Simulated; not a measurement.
## Preparing Th3N4 (R-3m) as a host crystal

Aim: the runs on the perfect crystal Th3N4 (R-3m) that a defect calculation needs first.

Method: plane-wave PAW DFT, r2SCAN; relaxation of the host's cell and atoms, in the first sound run; inputs show where later runs differ.

## 1. The starting structure

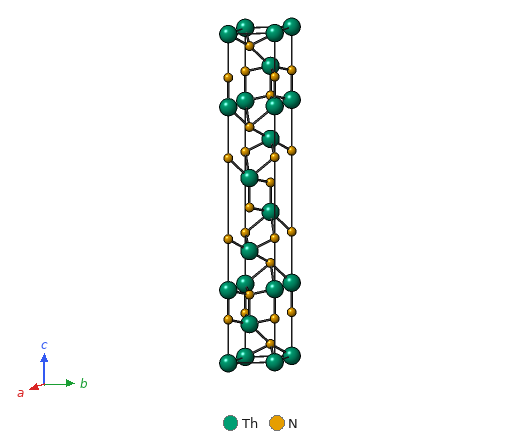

The cell as given, slightly off an axis (thorium teal, nitrogen orange). This picture shows the conventional cell, with its axes. Bonds to atoms that aren't drawn are left out. Some periodic images of atoms are drawn too.

Coordinates:

```xyz
7
Lattice="1.9377 1.1187 9.1537 -1.9377 1.1187 9.1537 0.0000 -2.2375 9.1537" Properties=species:S:1:pos:R:3 pbc="T T T"
Th    1.9377    1.1187    9.1537
Th    0.0000    0.0000    6.0942
Th    0.0000    0.0000   21.3670
N     0.0000    0.0000    3.6368
N     0.0000    0.0000   23.8243
N     0.0000    0.0000   10.3521
N     0.0000    0.0000   17.1091
```

## 2. Host cell relaxation

Lattice and positions are set free, within the symmetry that the program keeps.

Input file cell/input.yaml:

```yaml
crystal:
  lattice:
    - [1.9377212, 1.1187439, 9.1537148]
    - [-1.9377212, 1.1187439, 9.1537148]
    - [0.0, -2.2374877, 9.1537148]
  atoms:
    - { symbol: Th, position: [1.0, 0.0, 0.0] }
    - { symbol: Th, position: [0.22191913, 0.22191913, 0.22191913] }
    - { symbol: Th, position: [0.77808087, 0.77808087, 0.77808087] }
    - { symbol: "N", position: [0.13243618, 0.13243618, 0.13243618] }
    - { symbol: "N", position: [0.86756382, 0.86756382, 0.86756382] }
    - { symbol: "N", position: [0.37697175, 0.37697175, 0.37697175] }
    - { symbol: "N", position: [0.62302825, 0.62302825, 0.62302825] }
basis:
  ecutwfc: 500
  xc_grid: 2
hamiltonian:
  xc: r2scan
kpoints:
  mp_grid: { grid: [8, 8, 8] }
scf:
  occupations: { method: fixed }
  max_iter: 100
relax:
  f_tol: 0.005
  max_steps: 60
  cell: {}
output:
  forces: true
  stress: true
checkpoint:
  write: "../cell.run"
  compress: false
  write_wavefunctions: false
  write_every: 100000
```

Command:

```console
$ dft run input.yaml --threads 4 --pin off --max-ram 7536MiB --backend cpu --events-out ev --progress --plain --runs-dir out
```

Numbers of over 12 decimals in the logs are rounded to 6 here.

The program printed:

```text
[... repeated set-up lines and file paths are left out, and long positions are rounded to six places ...]
basis.fft_grid_basis auto: the FFT boxes are laid along the combinations [[1, 0, -1], [0, 1, -1], [0, 0, 1]] of the cell's own vectors, 3.875, 3.875 and 9.423 Å long. The dense box has 30×30×72 points. [...]
Engine: dft, aarch64-unknown-linux-gnu
Pseudopotentials: kind: paw
Pseudopotential: Th, paw, valence charge 12, recommended cutoff 500 eV (meta_gga), Th.paw
Pseudopotential: N, paw, valence charge 5, recommended cutoff 500 eV (meta_gga), N.paw
Functional definition: r2SCAN
  parameter k0 = 0.174
  parameter k1 = 0.065
  parameter a1 = 4.9479
  exchange = r2scan_x(k0 = k0, k1 = k1, a1 = a1)
  correlation = r2scan_c
Crystal: 7 atoms, lattice volume = 119.061 Å³
Basis set: ecut = 500 eV, 3033 PW (Γ), FFT grids on a1−a3, a2−a3, a3, exchange–correlation on 60×60×144 points (8 copies of the dense FFT grid, shifted against one another)
Bands: 35, of which v1, the nominal top of the filled ones, is band 28 counted from 1 (27 counted from 0)
Symmetry: 12 space group operations
Space group: R-3m (ITA 166), of the structure as read, at distance tolerance 4.9e-5 Å
k-points: 65 of 512
Non-local potential: Th, projectors of the file, l = 0: 3, l = 1: 2, l = 2: 2, l = 3: 3
Non-local potential: N, projectors of the file, l = 0: 2, l = 1: 2, l = 2: 1
PAW form: soft (Blöchl's): semilocal exchange-correlation on the pseudo side does not see the compensation charge
PAW frozen core: Th, regenerated for the run's functional (the file was generated under x = pbe(κ = 0.804, μ = 0.219515), c = pbe(β = 0.066725))
PAW frozen core: N, regenerated for the run's functional (the file was generated under x = pbe(κ = 0.804, μ = 0.219515), c = pbe(β = 0.066725))
PAW one-centre angular grid: Th, 974 points (default); XC on 160 Gauss nodes
PAW one-centre angular grid: N, 302 points (default); XC on 160 Gauss nodes
Initial density: superposition of atomic densities (neutral atoms: chi_scale 0, normalization atom), corrected by the library's trained network
Initial wavefunctions: pseudopotential atomic-orbital guess
Functional: x = r2scan, c = r2scan; τ floored in thin density (d = 2e-4 eV/Å³)
SCF iter   1: F=—  HF=-41285.616307 eV  |F-HF|=—  |Δ(HF+E_count)|=         —  Δρ=1.40e-2  dr2=3.77e-1  dr2_τ=4.11e-1  ethr=1.77e-3  ⟨swp⟩=4.1  Hψ=9267  notcnv=0  defer=279
preconditioner: auto → Resta (q_TF=auto, 2.406 Å⁻¹)  ε∞=4.7  [insulator: Δε(μ)=1.934 eV  Ē_g=12.496 eV  n_scr=30 (ndim 8)  ℏωp=24.1 eV  f_vac=0.000  ε∞_Penn≈4.7]
SCF iter   2: F=—  HF=-41285.792695 eV  |F-HF|=—  |Δ(HF+E_count)|=   1.76e-1  Δρ=6.52e-3  dr2=2.44e-2  dr2_τ=1.32e-2  ethr=6.73e-4  ⟨swp⟩=2.9  Hψ=4187  notcnv=0  defer=314
SCF iter   3: F=—  HF=-41285.793817 eV  |F-HF|=—  |Δ(HF+E_count)|=   1.12e-3  Δρ=3.07e-3  dr2=7.25e-3  dr2_τ=5.48e-4  ethr=4.36e-5  ⟨swp⟩=2.4  Hψ=3559  notcnv=0  defer=259
automatic band count: iteration 3 solves 34 bands in place of 35: the levels show a gap, and the empty bands left out lie too high to hold charge; the band table lists the bands solved (type scf.n_extra_bands for more)
SCF iter   4: F=—  HF=-41285.794228 eV  |F-HF|=—  |Δ(HF+E_count)|=   4.11e-4  Δρ=8.95e-4  dr2=8.73e-4  dr2_τ=1.67e-4  ethr=1.30e-5  ⟨swp⟩=3.6  Hψ=3845  notcnv=0  defer=259
SCF iter   5: F=—  HF=-41285.794189 eV  |F-HF|=—  |Δ(HF+E_count)|=   3.97e-5  Δρ=2.72e-4  dr2=9.54e-5  dr2_τ=1.68e-5  ethr=1.56e-6  ⟨swp⟩=2.0  Hψ=3297  notcnv=0  defer=259
SCF iter   6: F=—  HF=-41285.794195 eV  |F-HF|=—  |Δ(HF+E_count)|=   6.56e-6  Δρ=7.76e-5  dr2=8.88e-6  dr2_τ=4.33e-7  ethr=1.70e-7  ⟨swp⟩=2.0  Hψ=3071  notcnv=0  defer=250
SCF iter   7: F=—  HF=-41285.794197 eV  |F-HF|=—  |Δ(HF+E_count)|=   1.78e-6  Δρ=1.83e-5  dr2=5.09e-7  dr2_τ=3.27e-8  ethr=1.59e-8  ⟨swp⟩=2.2  Hψ=3397  notcnv=0  defer=253
SCF iter   8: F=-41285.794197 eV  HF=-41285.794197 eV  |F-HF|=2.29e-9  |Δ(HF+E_count)|=   4.25e-8  Δρ=3.16e-6  dr2=1.10e-8  dr2_τ=4.96e-10  ethr=1.79e-10  ⟨swp⟩=5.0  Hψ=8412  notcnv=0
SCF 1 converged in 8 iterations: F = -41285.794197 eV  dr2 = 1.10e-8
  greatest PAW one-centre occupation: 0.973 electrons in one spin orbital (limit 2), on the Th atom at site 2 (counted from 0), in its partial waves of l = 0
relax step   1: F+E_penalty+E_count = -41285.79419712 eV  Δ(F+E_penalty+E_count) = +0.000e0 eV  max|allowed force component| = 4.023e-2 eV/Å  Δτ_max = 0.0000 Å  P = -0.205 GPa  Ω = 119.061 Å³  (8 SCF iters, dr2 threshold 1.00e-7 eV, accepted)
[... the SCF cycles and remarks between the steps are left out from here to the last step ...]
relax step   2: F+E_penalty+E_count = -41285.79353585 eV  Δ(F+E_penalty+E_count) = +6.613e-4 eV  max|allowed force component| = 1.356e-1 eV/Å  Δτ_max = 0.0067 Å  P = +0.380 GPa  Ω = 118.860 Å³  energy of the carried Pulay correction = +7.950e-5 eV  (6 SCF iters, dr2 threshold 1.45e-7 eV, rejected (line search))
relax step   3: F+E_penalty+E_count = -41285.79438804 eV  Δ(F+E_penalty+E_count) = -1.909e-4 eV  max|allowed force component| = 5.947e-3 eV/Å  Δτ_max = 0.0013 Å  P = +0.046 GPa  Ω = 118.927 Å³  energy of the carried Pulay correction = +5.295e-5 eV  (9 SCF iters, accepted)
relax step   4: F+E_penalty+E_count = -41285.79438775 eV  Δ(F+E_penalty+E_count) = +2.813e-7 eV  max|allowed force component| = 4.697e-3 eV/Å  Δτ_max = 0.0008 Å  P = +0.051 GPa  Ω = 118.928 Å³  energy of the carried Pulay correction = +5.268e-5 eV  (5 SCF iters, dr2 threshold 7.25e-9 eV, rejected (line search))
relax step   5: F+E_penalty+E_count = -41285.79438572 eV  Δ(F+E_penalty+E_count) = +2.312e-6 eV  max|allowed force component| = 2.307e-3 eV/Å  Δτ_max = 0.0003 Å  P = +0.016 GPa  Ω = 118.955 Å³  energy of the carried Pulay correction = +4.222e-5 eV  (7 SCF iters, accepted)
Initial wavefunctions: pseudopotential atomic-orbital guess (no wavefunctions were taken with the density)
iter 1 solved again at ethr=2.23e-8 eV; its pass at ethr=3.10e-3 eV (dr2=1.25e-5 eV) is discarded
SCF iter   1: F=—  HF=-41285.794341 eV  |F-HF|=—  |Δ(HF+E_count)|=         —  Δρ=2.10e-6  dr2=5.70e-10  dr2_τ=2.02e-9  ethr=2.23e-8  ⟨swp⟩=4.1  Hψ=16901  notcnv=0  defer=324
eigensolver tolerance schedule: the retry pair's looser diagonalisation over-reported the residual by 21956.70 of it (diagonalisation noise at 0.19 of the residual, at the tolerance the schedule requests for it); [...]
SCF iter   2: F=—  HF=-41285.794341 eV  |F-HF|=—  |Δ(HF+E_count)|=   1.80e-7  Δρ=1.10e-6  dr2=2.44e-10  dr2_τ=3.07e-10  ethr=1.02e-12  ⟨swp⟩=4.0  Hψ=6572  notcnv=0  defer=306
SCF iter   3: F=-41285.794341 eV  HF=-41285.794341 eV  |F-HF|=9.46e-11  |Δ(HF+E_count)|=  4.95e-10  Δρ=4.42e-7  dr2=3.03e-11  dr2_τ=3.86e-11  ethr=1.00e-12  ⟨swp⟩=3.8  Hψ=9277  notcnv=0
SCF 6 converged in 3 iterations: F = -41285.794341 eV  dr2 = 3.03e-11
relax step   6: F+E_penalty+E_count = -41285.79434124 eV  Δ(F+E_penalty+E_count) = +4.449e-5 eV  max|allowed force component| = 2.310e-3 eV/Å  Δτ_max = 0.0000 Å  P = +0.016 GPa  Ω = 118.955 Å³  stress off target by 2.07e-2 GPa  SCF on the basis re-selected at this cell (its energy is not comparable with the rows above)  (3 SCF iters)
basis re-selected at this cell: Δ(F+E_penalty+E_count) = +4.449e-5 eV, ΔP = -0.000 GPa vs the last step (what re-selecting the basis moved, of the pressure what is left beyond the Pulay correction that the steps carried, after the strain that the cell walked [...]
SCF converged after 3 iterations
Free energy (F): -41285.794341 eV
Harris-Foulkes:  -41285.794341 eV  (|F-HF|=9.46e-11)
Internal energy: -41285.794341 eV  (E = F + TS)
E sigma→0 (E₀):  -41285.794341 eV
Fermi energy:    13.674149 eV
--- Per-component energies (eV) ---
  E_band       = 81.398121
  E_kinetic    = 1204.678703
  E_local      = -1622.051334  (includes V_loc(G=0)·N_el)
  E_nonlocal   = 650.714769
  E_hartree    = 466.699630
  E_xc         = -1362.401085
  E_vxc        = -931.039081  (∫ρ·V_xc dr)
  E_paw        = -36738.870029  (= ΣΔE_a)
  E_vpaw       = -203.549388  (= ΣTr[D̂ρ^β])
  E_aug_tail   = 0.000065  (compensation charges beyond the density's cutoff)
  E_vtau       = 49.245188  (kinetic-family band-sum trace: ∫τ·v_τ [+ j·A + Jᵃ·Aᵃ] dr)
  E_ewald      = -3884.890200
  E_core_change = 0.325139  (= ΣΔE_core)
  E_smearing   = -0.000000  (= −TS)
  E_closure    = 0.000000  (closes the sum)
  Σ components = -41285.794341   (vs F -41285.794341, Δ=0.00e0)
--- Forces (eV/Å), atoms counted from 1 ---
  atom   1  Th    -0.00000000    -0.00000000     0.00000000
  atom   2  Th     0.00000000    -0.00000000    -0.00122885
  atom   3  Th     0.00000000     0.00000000     0.00122885
  atom   4  N      0.00000000     0.00000000     0.00231035
  atom   5  N      0.00000000    -0.00000000    -0.00231035
  atom   6  N     -0.00000000    -0.00000000    -0.00143562
  atom   7  N      0.00000000     0.00000000     0.00143562
  max |Σ_I F_I| component: 4.63e-18 eV/Å
--- Stress (GPa, compression-positive) ---
        0.020744       0.000000      -0.000000
        0.000000       0.020744      -0.000000
       -0.000000      -0.000000       0.006450
  P = ⅓ Tr σ = 0.0160 GPa (0.160 kbar)
--- Relaxed structure (5 steps of the walk, 3 accepted, 1 SCFs on fresh bases) ---
  F+E_penalty+E_count = -41285.79434124 eV   max|allowed force component| = 2.310e-3 eV/Å   (the final SCF, on the basis selected at the relaxed cell)
  cell:  # Å, volume = 118.9546 Å³
    - [1.936737, 1.118176, 9.154803]
    - [-1.936737, 1.118176, 9.154803]
    - [0, -2.236352, 9.154803]
  atoms:
    - { symbol: Th, position: [1.0, 0.0, -1.1102230246251565e-16] }
    - { symbol: Th, position: [0.221862, 0.221862, 0.221862] }
    - { symbol: Th, position: [0.778138, 0.778138, 0.778138] }
    - { symbol: N, position: [0.132488, 0.132488, 0.132488] }
    - { symbol: N, position: [0.867512, 0.867512, 0.867512] }
    - { symbol: N, position: [0.376984, 0.376984, 0.376984] }
    - { symbol: N, position: [0.623016, 0.623016, 0.623016] }
```

Run time: 39 s. Hardware: 4 threads of Arm Neoverse V2, shared host; peak memory 0.71 GiB; 2.5 min of CPU time.

Little changed from the start: no atom moved by 0.005 Å and no cell edge by 0.1 %.

This step gave:

| Quantity | Value |
| --- | --- |
| pressure | 0.01598 GPa |

## 3. Primitive cell on a dense mesh

A dense mesh gives the host's converged energy, against which the supercell's sampling is tested.

This step: plane-wave PAW DFT, r2SCAN; single point of the host's primitive cell on a dense mesh.

Input file dense/input.yaml:

```yaml
crystal:
  lattice:
    - [1.9367374922, 1.1181759291, 9.1548027454]
    - [-1.9367374922, 1.1181759291, 9.1548027454]
    - [0.0, -2.2363518083, 9.1548027515]
  atoms:
    - { symbol: Th, position: [1.0, 0.0, 0.0] }
    - { symbol: Th, position: [0.2218620524, 0.2218620524, 0.2218620524] }
    - { symbol: Th, position: [0.7781379476, 0.7781379476, 0.7781379476] }
    - { symbol: "N", position: [0.1324876127, 0.1324876127, 0.1324876127] }
    - { symbol: "N", position: [0.8675123873, 0.8675123873, 0.8675123873] }
    - { symbol: "N", position: [0.3769838257, 0.3769838257, 0.3769838257] }
    - { symbol: "N", position: [0.6230161743, 0.6230161743, 0.6230161743] }
basis:
  ecutwfc: 500
  xc_grid: 2
hamiltonian:
  xc: r2scan
kpoints:
  mp_grid: { grid: [8, 8, 8] }
scf:
  occupations: { method: fermi_dirac, width: 0.01 }
  max_iter: 80
```

The program printed:

```text
[...]
Crystal: 7 atoms, lattice volume = 118.955 Å³
Basis set: ecut = 500 eV, 3033 PW (Γ), FFT grids on a1−a3, a2−a3, a3, exchange–correlation on 60×60×144 points (8 copies of the dense FFT grid, shifted against one another)
Bands: 35, of which v1, the nominal top of the filled ones, is band 28 counted from 1 (27 counted from 0)
Symmetry: 12 space group operations
[...]
k-points: 65 of 512
[...]
SCF iter   1: F=—  HF=-41285.615778 eV  |F-HF|=—  |Δ(HF+E_count)|=         —  Δρ=1.40e-2  dr2=3.77e-1  dr2_τ=4.12e-1  ethr=1.77e-3  ⟨swp⟩=6.5  Hψ=10757  notcnv=0  defer=2
[...]
SCF iter   8: F=-41285.794341 eV  HF=-41285.794341 eV  |F-HF|=2.04e-9  |Δ(HF+E_count)|=   4.12e-8  Δρ=3.27e-6  dr2=1.19e-8  dr2_τ=5.13e-10  ethr=2.12e-10  ⟨swp⟩=3.0  Hψ=5337  notcnv=0
SCF 1 converged in 8 iterations: F = -41285.794341 eV  dr2 = 1.19e-8
[...]
SCF converged after 8 iterations
Free energy (F): -41285.794341 eV
[...]
Internal energy: -41285.794341 eV  (E = F + TS)
E sigma→0 (E₀):  -41285.794341 eV
Fermi energy:    14.603050 eV
[...]
```

Wall time 6.7 s (4 threads); peak memory 0.68 GiB.

## 4. Self-consistent run

This step: plane-wave PAW DFT, r2SCAN; single point of the defect-free supercell, a test of its k-points.

System of this step: Th3N4 (R-3m). The cell holds 42 atoms: 18 Th and 24 N. Cell: a = 7.747 Å, b = 11.620 Å, c = 9.424 Å, α = 78.1°, β = 78.1°, γ = 60.0°.

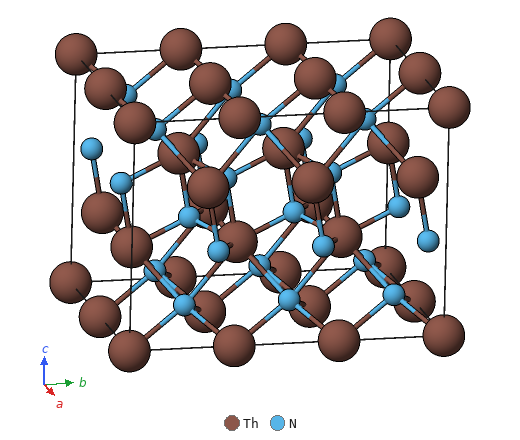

The cell of this step (thorium brown, nitrogen blue). Bonds to atoms that aren't drawn are left out. Some periodic images of atoms are drawn too.

Input file pristine.sampling/input.yaml:

```yaml
crystal:
  lattice:
    - [-3.8734749844, 6.7090554749, -1.22e-08]
    - [-11.6204249533, 0.0, 0.0]
    - [-1.9367374922, 1.1181759291, 9.1548027454]
  atoms:
    - { symbol: Th, position: [0.0, 0.0, 0.0] }
    - { symbol: Th, position: [0.3890689738, 0.2593793159, 0.6655861573] }
    - { symbol: Th, position: [0.1109310262, 0.0739540175, 0.3344138427] }
    - { symbol: "N", position: [0.4337561936, 0.2891707958, 0.397462838] }
    - { symbol: "N", position: [0.0662438064, 0.0441625376, 0.602537162] }
    - { symbol: "N", position: [0.3115080872, 0.2076720581, 0.1309514772] }
    - { symbol: "N", position: [0.1884919128, 0.1256612752, 0.8690485228] }
    - { symbol: Th, position: [0.0, 0.3333333333, 0.0] }
    - { symbol: Th, position: [0.3890689738, 0.5927126492, 0.6655861573] }
    - { symbol: Th, position: [0.1109310262, 0.4072873508, 0.3344138427] }
    - { symbol: "N", position: [0.4337561936, 0.6225041291, 0.397462838] }
    - { symbol: "N", position: [0.0662438064, 0.3774958709, 0.602537162] }
    - { symbol: "N", position: [0.3115080872, 0.5410053914, 0.1309514772] }
    - { symbol: "N", position: [0.1884919128, 0.4589946086, 0.8690485228] }
    - { symbol: Th, position: [0.0, 0.6666666667, 0.0] }
    - { symbol: Th, position: [0.3890689738, 0.9260459825, 0.6655861573] }
    - { symbol: Th, position: [0.1109310262, 0.7406206841, 0.3344138427] }
    - { symbol: "N", position: [0.4337561936, 0.9558374624, 0.397462838] }
    - { symbol: "N", position: [0.0662438064, 0.7108292042, 0.602537162] }
    - { symbol: "N", position: [0.3115080872, 0.8743387248, 0.1309514772] }
    - { symbol: "N", position: [0.1884919128, 0.7923279419, 0.8690485228] }
    - { symbol: Th, position: [0.5, 0.0, 0.0] }
    - { symbol: Th, position: [0.8890689738, 0.2593793159, 0.6655861573] }
    - { symbol: Th, position: [0.6109310262, 0.0739540175, 0.3344138427] }
    - { symbol: "N", position: [0.9337561936, 0.2891707958, 0.397462838] }
    - { symbol: "N", position: [0.5662438064, 0.0441625376, 0.602537162] }
    - { symbol: "N", position: [0.8115080872, 0.2076720581, 0.1309514772] }
    - { symbol: "N", position: [0.6884919128, 0.1256612752, 0.8690485228] }
    - { symbol: Th, position: [0.5, 0.3333333333, 0.0] }
    - { symbol: Th, position: [0.8890689738, 0.5927126492, 0.6655861573] }
    - { symbol: Th, position: [0.6109310262, 0.4072873508, 0.3344138427] }
    - { symbol: "N", position: [0.9337561936, 0.6225041291, 0.397462838] }
    - { symbol: "N", position: [0.5662438064, 0.3774958709, 0.602537162] }
    - { symbol: "N", position: [0.8115080872, 0.5410053914, 0.1309514772] }
    - { symbol: "N", position: [0.6884919128, 0.4589946086, 0.8690485228] }
    - { symbol: Th, position: [0.5, 0.6666666667, 0.0] }
    - { symbol: Th, position: [0.8890689738, 0.9260459825, 0.6655861573] }
    - { symbol: Th, position: [0.6109310262, 0.7406206841, 0.3344138427] }
    - { symbol: "N", position: [0.9337561936, 0.9558374624, 0.397462838] }
    - { symbol: "N", position: [0.5662438064, 0.7108292042, 0.602537162] }
    - { symbol: "N", position: [0.8115080872, 0.8743387248, 0.1309514772] }
    - { symbol: "N", position: [0.6884919128, 0.7923279419, 0.8690485228] }
basis:
  ecutwfc: 500
  xc_grid: 2
hamiltonian:
  xc: r2scan
kpoints:
  mp_grid: { grid: [1, 1, 1], shift: [0.25, 0.25, 0.25] }
scf:
  occupations: { method: fermi_dirac, width: 0.01 }
  max_iter: 80
```

The program printed:

```text
[...]
Crystal: 42 atoms, lattice volume = 713.727 Å³
Basis set: ecut = 500 eV, 18153 PW (Γ), exchange–correlation on 120×180×144 points (8 copies of the dense FFT grid, shifted against one another)
Bands: 210, of which v1, the nominal top of the filled ones, is band 168 counted from 1 (167 counted from 0)
Symmetry: 12 space group operations
[...]
k-points: 1
[...]
SCF iter   1: F=—  HF=-247713.811078 eV  |F-HF|=—  |Δ(HF+E_count)|=         —  Δρ=1.39e-2  dr2=2.24e0  dr2_τ=2.46e0  ethr=1.77e-3  ⟨swp⟩=5.0  Hψ=874  notcnv=0  defer=22
[...]
SCF iter   8: F=-247714.883749 eV  HF=-247714.883749 eV  |F-HF|=2.71e-9  |Δ(HF+E_count)|=   2.98e-7  Δρ=3.93e-6  dr2=1.07e-7  dr2_τ=3.36e-9  ethr=2.12e-10  ⟨swp⟩=3.0  Hψ=488  notcnv=0
SCF 1 converged in 8 iterations: F = -247714.883749 eV  dr2 = 1.07e-7
[...]
SCF converged after 8 iterations
Free energy (F): -247714.883749 eV
[...]
Internal energy: -247714.883749 eV  (E = F + TS)
E sigma→0 (E₀):  -247714.883749 eV
Fermi energy:    14.651518 eV
[...]
```

Elapsed: 5.3 s, on 4 threads; peak memory 1.7 GiB; 19 s of CPU time.

This step gave:

- energy over dense mesh: -0.002802 eV/atom

(Continued in part 2 of 3.)

[Logs are printed without paths, hosts, clocks, repeated set-up lines and the standing remarks that a program may print on its own settings, such as how far it seeks lower states.]

[Hosts, paths, dates, database ids (printed as entryN), source tags and the programs' standing remarks are cut or masked in the printed files.]

[Runs of the host that timed out are not shown.]

[For some hosts the program warned that the k-mesh of the response run may be too coarse for force constants and the static dielectric constant; such warnings are not always shown.]
